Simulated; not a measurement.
# Al2O3: an energy map of one atom, part 3 of 3

This session takes Al2O3 and sets out to map the energy of atom 1 (Al) over a plane.

DFT LDA, scalar-relativistic, plane waves, PAW. Earlier steps stand in the parts before.

## (20) At p = 0.225, q = 0.450

Contents of input.yaml:

```yaml
crystal:
  lattice:
    - [1.500843248, 0.8665122532, 5.76671378]
    - [-1.500843248, 0.8665122532, 5.76671378]
    - [0.0, -1.7330245065, 5.76671378]
  atoms:
    - { symbol: Al, position: [0.9166772589, 0.8106708349, 0.7718697907] }
    - { symbol: Al, position: [0.30673961, 0.30673961, 0.30673961] }
    - { symbol: O, position: [0.97182741, 0.97182741, 0.97182741] }
    - { symbol: O, position: [0.41787587, 0.41787587, 0.41787587] }
    - { symbol: O, position: [0.19349481, 0.19349481, 0.19349481] }
basis:
  ecutwfc: 420
kpoints:
  mp_grid: { grid: [12, 12, 12] }
hamiltonian:
  xc: lda
scf:
  occupations: { method: gaussian, width: 0.05 }
output:
  forces: true
  stress: true
  eigenvalues: true
  write_density: true
  write_potential: true
  elf: true
  volumetric_format: npy
```

Launch:

```bash
dft run input.yaml --threads 1 --pin off --max-ram 2560MiB --backend cpu --events-out ev --progress --plain --runs-dir out
```

The log of the run, shortened:

```text
[...]
SCF converged after 6 iterations
Free energy (F): -2697.089354 eV
[...]
E sigma→0 (E₀):  -2697.089354 eV
Fermi energy:    10.181092 eV
[...]
--- Forces (eV/Å), atoms counted from 1 ---
  atom   1  Al    -1.07178956    -2.84288385    -8.17558676
  atom   2  Al     0.00787359     0.02738145     4.75266104
  atom   3  O      0.08329129     0.06987065    -2.22405279
[...]
--- Stress (GPa, compression-positive) ---
       13.114178      -6.983187       3.892252
       -6.983184      32.136913       6.914963
        3.892253       6.914962     -21.783219
  P = ⅓ Tr σ = 7.8226 GPa (78.226 kbar)
--- Band table (eV; the first three rows and the last of 868) ---
  k-point 0: bands = ["-13.3650", "-11.6741", "-7.1285", "1.3357", "2.2971", "2.7288", "3.0274", "3.1242", "3.6136", "7.6112", "9.0512", "9.3247", "11.0365", "14.1361", "16.4908", "18.5902", "18.8145"]
[...]
```

Wall time 48 s (1 thread of Oxide Virtual Turin-like (Zen 5), shared host); peak memory 0.92 GiB.

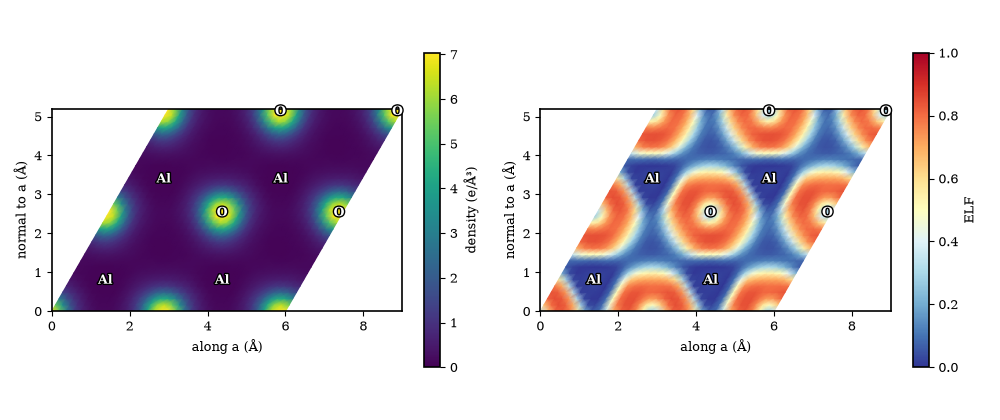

Density (left) and ELF (right) in a lattice plane of the grid's cell (edges 3.00 and 3.00 Å, at 0.915 of the third edge), which holds Al and O. Only atoms in the plane are labelled. Both are smooth fields of the valence electrons: close to the nuclei they are not physical.

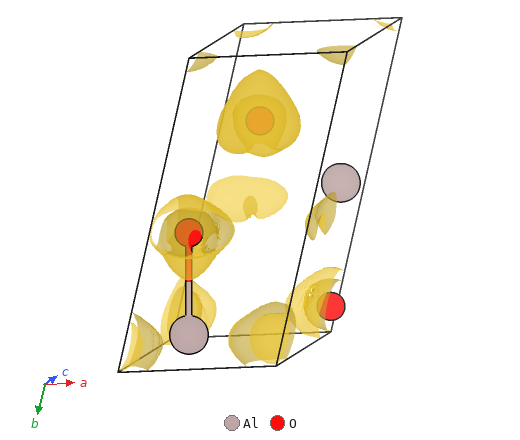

Surface of ELF = 0.80, drawn in one cell.

The highest ELF values outside the cores: 0.87 on the O–Al line, 0.7 Å from O; 0.86 in the shell around O, 0.6 Å from O.

## (21) Point p = 0.450, q = -0.225

input.yaml: that of step 20 with these lines changed.

```diff
@@ -6,3 +6,3 @@
   atoms:
-    - { symbol: Al, position: [0.9166772589, 0.8106708349, 0.7718697907] }
+    - { symbol: Al, position: [0.9612648674, 0.7492520193, 0.671649931] }
     - { symbol: Al, position: [0.30673961, 0.30673961, 0.30673961] }
@@ -23,5 +23 @@
   eigenvalues: true
-  write_density: true
-  write_potential: true
-  elf: true
-  volumetric_format: npy
```

Launch:

```bash
dft run input.yaml --threads 1 --pin off --max-ram 2560MiB --backend cpu --events-out ev --progress --plain --runs-dir out
```

The log of the run, shortened:

```text
[...]
SCF converged after 6 iterations
Free energy (F): -2697.277456 eV
[...]
E sigma→0 (E₀):  -2697.277456 eV
Fermi energy:    9.587188 eV
[...]
--- Forces (eV/Å), atoms counted from 1 ---
  atom   1  Al    -8.37972696    -4.51954319     8.82127669
  atom   2  Al     0.07737803     0.05544366    -2.35824102
  atom   3  O      0.01869100    -0.03109043     0.91747757
[...]
--- Stress (GPa, compression-positive) ---
       33.359052      18.342824     -23.690565
       18.342823       7.457560      -8.568250
      -23.690569      -8.568252       8.589018
  P = ⅓ Tr σ = 16.4685 GPa (164.685 kbar)
--- Band table (eV; the first three rows and the last of 868) ---
  k-point 0: bands = ["-12.5187", "-10.9912", "-8.5610", "1.8092", "2.9502", "3.4297", "3.4544", "4.0093", "4.8263", "7.0048", "7.3355", "7.9716", "11.2028", "14.4346", "15.5874", "19.6563"]
[...]
```

Wall time 35 s (1 thread of Oxide Virtual Turin-like (Zen 5), shared host); peak memory 0.93 GiB.

## (22) At p = 0.450, q = 0.225

input.yaml: that of step 21 with these lines changed.

```diff
@@ -6,3 +6,3 @@
   atoms:
-    - { symbol: Al, position: [0.9612648674, 0.7492520193, 0.671649931] }
+    - { symbol: Al, position: [0.9872762156, 0.7752633675, 0.6976612792] }
     - { symbol: Al, position: [0.30673961, 0.30673961, 0.30673961] }
```

Launch:

```bash
dft run input.yaml --threads 1 --pin off --max-ram 2560MiB --backend cpu --events-out ev --progress --plain --runs-dir out
```

The log of the run, shortened:

```text
[...]
SCF converged after 6 iterations
Free energy (F): -2697.962643 eV
[...]
E sigma→0 (E₀):  -2697.962643 eV
Fermi energy:    9.699141 eV
[...]
--- Forces (eV/Å), atoms counted from 1 ---
  atom   1  Al    -0.81241840    -4.60377195    -5.35555816
  atom   2  Al     0.00499090     0.03969614     2.45175584
  atom   3  O      0.07791978     0.04100411    -1.04773461
[...]
--- Stress (GPa, compression-positive) ---
        7.784380      -4.207553      -3.463606
       -4.207552      27.531422       9.986237
       -3.463606       9.986235      -0.466823
  P = ⅓ Tr σ = 11.6163 GPa (116.163 kbar)
--- Band table (eV; the first three rows and the last of 868) ---
  k-point 0: bands = ["-12.5925", "-11.0227", "-8.4768", "1.8839", "2.9396", "3.1571", "3.3142", "3.6996", "5.0499", "7.0891", "7.5560", "7.9970", "11.4012", "14.2693", "15.6248", "19.3710"]
[...]
```

It took 42 s on 1 thread of Oxide Virtual Turin-like (Zen 5), shared host; peak memory 0.92 GiB.

## (23) Point p = -0.225, q = -0.225

input.yaml: that of step 22 with these lines changed.

```diff
@@ -6,3 +6,3 @@
   atoms:
-    - { symbol: Al, position: [0.9872762156, 0.7752633675, 0.6976612792] }
+    - { symbol: Al, position: [0.7104509752, 0.8164573992, 0.8552584434] }
     - { symbol: Al, position: [0.30673961, 0.30673961, 0.30673961] }
```

Launch:

```bash
dft run input.yaml --threads 1 --pin off --max-ram 2560MiB --backend cpu --events-out ev --progress --plain --runs-dir out
```

The log of the run, shortened:

```text
[...]
SCF converged after 6 iterations
Free energy (F): -2698.601360 eV
[...]
E sigma→0 (E₀):  -2698.601360 eV
Fermi energy:    9.560202 eV
[...]
--- Forces (eV/Å), atoms counted from 1 ---
  atom   1  Al     0.84079181     1.57809492     5.00309435
  atom   2  Al    -0.02343681    -0.02790954    -2.41228059
  atom   3  O      0.04004442     0.02588679     0.95014915
[...]
--- Stress (GPa, compression-positive) ---
       -0.355028      -1.990762      -0.197966
       -1.990761       7.535106       2.983892
       -0.197965       2.983891      -3.351433
  P = ⅓ Tr σ = 1.2762 GPa (12.762 kbar)
--- Band table (eV; the first three rows and the last of 868) ---
  k-point 0: bands = ["-12.4332", "-10.8840", "-8.4221", "1.9693", "3.2028", "3.4392", "3.4979", "4.0340", "4.7943", "7.3136", "7.5853", "7.8114", "11.3089", "14.6920", "15.6532", "19.6986"]
[...]
```

It took 34 s on 1 thread of Oxide Virtual Turin-like (Zen 5), shared host; peak memory 0.93 GiB.

## (24) Point p = -0.225, q = 0.225

input.yaml: that of step 23 with these lines changed.

```diff
@@ -6,3 +6,3 @@
   atoms:
-    - { symbol: Al, position: [0.7104509752, 0.8164573992, 0.8552584434] }
+    - { symbol: Al, position: [0.7364623233, 0.8424687474, 0.8812697915] }
     - { symbol: Al, position: [0.30673961, 0.30673961, 0.30673961] }
```

Launch:

```bash
dft run input.yaml --threads 1 --pin off --max-ram 2560MiB --backend cpu --events-out ev --progress --plain --runs-dir out
```

The log of the run, shortened:

```text
[...]
SCF converged after 6 iterations
Free energy (F): -2698.497234 eV
[...]
E sigma→0 (E₀):  -2698.497234 eV
Fermi energy:    9.763331 eV
[...]
--- Forces (eV/Å), atoms counted from 1 ---
  atom   1  Al     2.74322406     1.80812570    -5.26632886
  atom   2  Al    -0.02760184    -0.01828501     2.40496213
  atom   3  O     -0.00965391    -0.02099730    -1.06749157
[...]
--- Stress (GPa, compression-positive) ---
       13.124674       7.259053      -7.812269
        7.259053       2.667314      -4.646688
       -7.812272      -4.646690      -8.128587
  P = ⅓ Tr σ = 2.5545 GPa (25.545 kbar)
--- Band table (eV; the first three rows and the last of 868) ---
  k-point 0: bands = ["-12.5354", "-10.9424", "-8.3243", "1.9934", "3.0778", "3.2720", "3.3261", "4.0737", "4.7072", "7.4208", "7.5378", "7.9906", "11.5360", "14.4452", "15.7735", "19.2343"]
[...]
```

Run time: 35 s. Hardware: 1 thread of Oxide Virtual Turin-like (Zen 5), shared host; peak memory 0.93 GiB.

## (25) Point p = 0.225, q = -0.225

input.yaml: that of step 24 with these lines changed.

```diff
@@ -6,3 +6,3 @@
   atoms:
-    - { symbol: Al, position: [0.7364623233, 0.8424687474, 0.8812697915] }
+    - { symbol: Al, position: [0.8776602367, 0.7716538126, 0.7328527685] }
     - { symbol: Al, position: [0.30673961, 0.30673961, 0.30673961] }
```

Launch:

```bash
dft run input.yaml --threads 1 --pin off --max-ram 2560MiB --backend cpu --events-out ev --progress --plain --runs-dir out
```

The log of the run, shortened:

```text
[...]
SCF converged after 6 iterations
Free energy (F): -2698.521827 eV
[...]
E sigma→0 (E₀):  -2698.521827 eV
Fermi energy:    9.582472 eV
[...]
--- Forces (eV/Å), atoms counted from 1 ---
  atom   1  Al    -2.36462258    -1.60219810     5.40963713
  atom   2  Al     0.03247066     0.02787660    -2.40286326
  atom   3  O     -0.01107836    -0.02527109     0.94365772
[...]
--- Stress (GPa, compression-positive) ---
        8.602520       6.230289      -6.315467
        6.230289       0.049310      -3.091558
       -6.315468      -3.091558      -2.953599
  P = ⅓ Tr σ = 1.8994 GPa (18.994 kbar)
--- Band table (eV; the first three rows and the last of 868) ---
  k-point 0: bands = ["-12.4362", "-10.8893", "-8.4191", "1.9598", "3.1815", "3.4646", "3.4942", "4.1055", "4.7284", "7.3299", "7.5116", "7.8590", "11.3060", "14.6819", "15.6660", "19.6936"]
[...]
```

Run time: 31 s. Hardware: 1 thread of Oxide Virtual Turin-like (Zen 5), shared host; peak memory 0.93 GiB.

## (26) Point p = 0.225, q = 0.225

input.yaml: that of step 25 with these lines changed.

```diff
@@ -6,3 +6,3 @@
   atoms:
-    - { symbol: Al, position: [0.8776602367, 0.7716538126, 0.7328527685] }
+    - { symbol: Al, position: [0.9036715848, 0.7976651608, 0.7588641166] }
     - { symbol: Al, position: [0.30673961, 0.30673961, 0.30673961] }
```

Launch:

```bash
dft run input.yaml --threads 1 --pin off --max-ram 2560MiB --backend cpu --events-out ev --progress --plain --runs-dir out
```

The log of the run, shortened:

```text
Warning: RAYON_NUM_THREADS=1 ignored (pool sized by the plan → 1); use --threads N
[...]
Pseudopotentials: kind: paw
Pseudopotential: Al, paw, valence charge 3, recommended cutoff 420 eV (normal), Al.paw
Pseudopotential: O, paw, valence charge 6, recommended cutoff 420 eV (normal), O.paw
Functional definition: SPW92
[...]
Crystal: 5 atoms, lattice volume = 44.998 Å³
Basis set: ecut = 420 eV, 841 PW (Γ), FFT grids on a1−a3, a2−a3, a3
[...]
  atom   5  O      0.61293415     1.64180681     2.43540880
[...]
--- Stress (GPa, compression-positive) ---
        2.084040      -2.832956       1.424806
       -2.832955      11.814272       4.537950
        1.424807       4.537950      -8.532470
  P = ⅓ Tr σ = 1.7886 GPa (17.886 kbar)
--- Band table (eV; the first three rows and the last of 868) ---
  k-point 0: bands = ["-12.5325", "-10.9362", "-8.3263", "2.0032", "3.0983", "3.2566", "3.3273", "3.9939", "4.7768", "7.3767", "7.6309", "7.9533", "11.5363", "14.4562", "15.7617", "19.3076"]
[...]
```

Run time: 30 s. Hardware: 1 thread of Oxide Virtual Turin-like (Zen 5), shared host; peak memory 0.93 GiB.

## (27) The scan collected

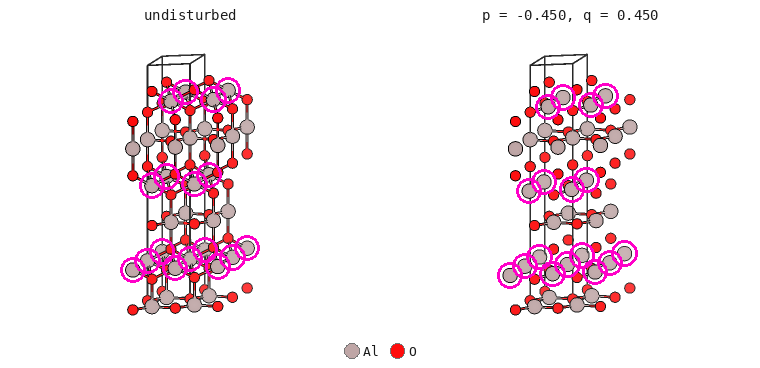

The undisturbed cell and the costliest point of the scan, at one scale, with neighbouring cells. Atom 1 and its images are ringed.

Energy above the undisturbed cell in eV/cell; points alike by symmetry are filled in, and a dash was not computed:

| p \ q | -0.450 | -0.225 | 0.000 | 0.225 | 0.450 |
| --- | --- | --- | --- | --- | --- |
| -0.450 | 3.106 | 1.333 | 0.984 | 2.279 | 4.923 |
| -0.225 | 2.357 | 0.739 | 0.199 | 0.843 | 2.441 |
| 0.000 | 2.069 | 0.542 | 0.000 | 0.526 | 1.917 |
| 0.225 | 2.531 | 0.818 | 0.190 | 0.745 | 2.251 |
| 0.450 | 4.735 | 2.063 | 0.902 | 1.378 | 3.124 |

Pressure in GPa:

```
 p \ q  -0.450  -0.225  0.000  0.225  0.450
-0.450    17.4    11.1   11.1   18.2   31.3
-0.225     7.0     1.3   -0.4    2.6    9.3
 0.000     3.0    -2.2   -3.9   -1.8    3.7
 0.225     8.3     1.9   -0.5    1.8    7.8
 0.450    29.0    16.5   10.4   11.6   18.5
```

Gap on the mesh in eV:

```
 p \ q  -0.450  -0.225  0.000  0.225  0.450
-0.450    1.33    3.36   4.27   3.31   1.50
-0.225    1.44    3.50   4.22   3.55   1.70
 0.000    1.61    3.73   4.22   3.81   1.89
 0.225    1.42    3.45   4.22   3.58   1.71
 0.450    1.27    3.23   4.26   3.40   1.53
```

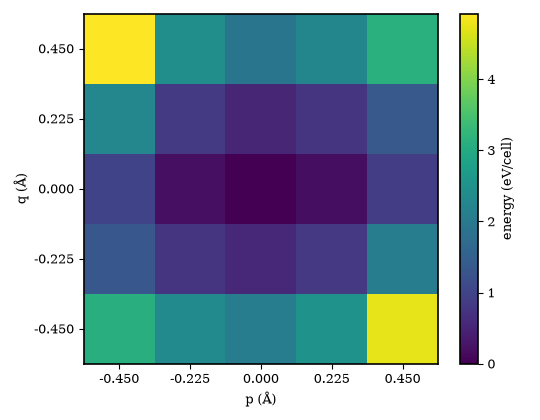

The energy map; blank cells were not computed.

## (28) Outcome

This closing draws on all 3 parts.

| quantity | value |
| --- | --- |
| highest point | 4.923 eV/cell at (p, q) = (-0.450, 0.450) |
| lowest point away from the origin | 0.190 eV/cell at (0.225, 0.000) |

No computed point lies below the origin. Read as harmonic, the points at ±0.225 Å give force constants of 7.67 eV/Å² along p and 21.10 eV/Å² along q: the atom moves more easily along p. The gap on the mesh runs from 1.27 to 4.27 eV over the map. Where forces pass 15 eV/Å atoms stand far too close, the PAW spheres overlap strongly and those numbers are rough.
